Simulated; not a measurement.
## ZnS (F-43m): ε∞ along the axis against strain, fitted and tested on a withheld row

The database entry behind the starting cell differs from later determinations by our own check (about 0.1 % short), so it need not match the best structure at ambient conditions.

System: ZnS (F-43m), 1 S and 1 Zn in the cell. From the study “ZnS (F-43m): modes against uniaxial strain along [001]”.

Method: DFT PBE, scalar-relativistic, plane waves, PAW; PAW set soft_1. Settings shared by all rows: cutoff 420 eV. Only the zone centre was solved, so an instability at another wavevector cannot show here.

Stress is positive in compression; energies are extrapolated to zero smearing, and E0 is that at rest; the edges not held and the atoms are relaxed in each cell.

Computed values, one withheld:

| strain (%) | ε∞ along the axis |
| --- | --- |
| -4 | 5.8077 |
| -3 | 5.8354 |
| -2 | 5.8660 |
| -1 | 5.8994 |
| 0 | 5.9358 |
| 1 | 5.9751 |
| 2 | 6.0174 |
| 3 | 6.0625 |
| 4 | ? |

Fit the rows given and predict the ε∞ along the axis at strain = 4 %.

**Law.** No simple law fixes how ε∞ follows the strain; it is smooth while the state stays the same, so a cubic is fitted. In symbols, ε∞ = c0 + c1 x + c2 x² + c3 x³, x in %.

**Fit.** Least squares on 8 rows gives c0 = 5.93581, c1 = 0.037839, c2 = 0.0014604 and c3 = 1.7677e-6.

| strain (%) | computed | fit | computed − fit |
| --- | --- | --- | --- |
| -4 | 5.8077 | 5.80771 | -0.00001 |
| -3 | 5.8354 | 5.83539 | 0.00001 |
| -2 | 5.8660 | 5.86596 | 0.00004 |
| -1 | 5.8994 | 5.89943 | -0.00003 |
| 0 | 5.9358 | 5.93581 | -0.00001 |
| 1 | 5.9751 | 5.97511 | -0.00001 |
| 2 | 6.0174 | 6.01734 | 0.00006 |
| 3 | 6.0625 | 6.06252 | -0.00002 |

At zero strain ε∞ changes by 0.637 % for each percent of strain.

**Prediction.** At strain = 4 % the law predicts 6.11065. The computed value is 6.1106, within one unit of its last digit of the prediction. The row lies beyond the fitted rows, so this is an extrapolation. The miss is of the size of the rounding of the printed values.

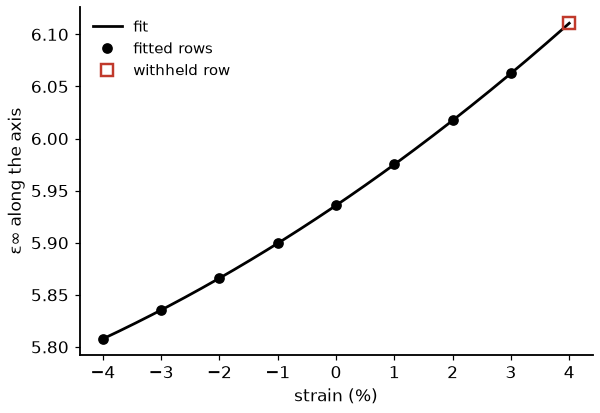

The rows, the fitted law and the withheld row.

Measured cost of this study's runs, whether or not they are used above (PBE, ZnS, 2 atoms, cutoff 420 eV), all on 4 threads of Intel Xeon Platinum 8259CL at 2.50GHz (Skylake/Cascade Lake), shared host:

| run | k-mesh | runs | wall time |
| --- | --- | --- | --- |
| cell relaxation | 10×10×10 | 1 | 4.4 s |
| cell relaxation | 12×12×12 | 9 | 5.6 to 15 s each |
| DFPT phonons | 12×12×12 | 9 | 34 s to 2.2 min each |

[Hosts, paths, dates, database ids (printed as entryN), source tags and the programs' standing remarks are cut or masked in the printed files.]
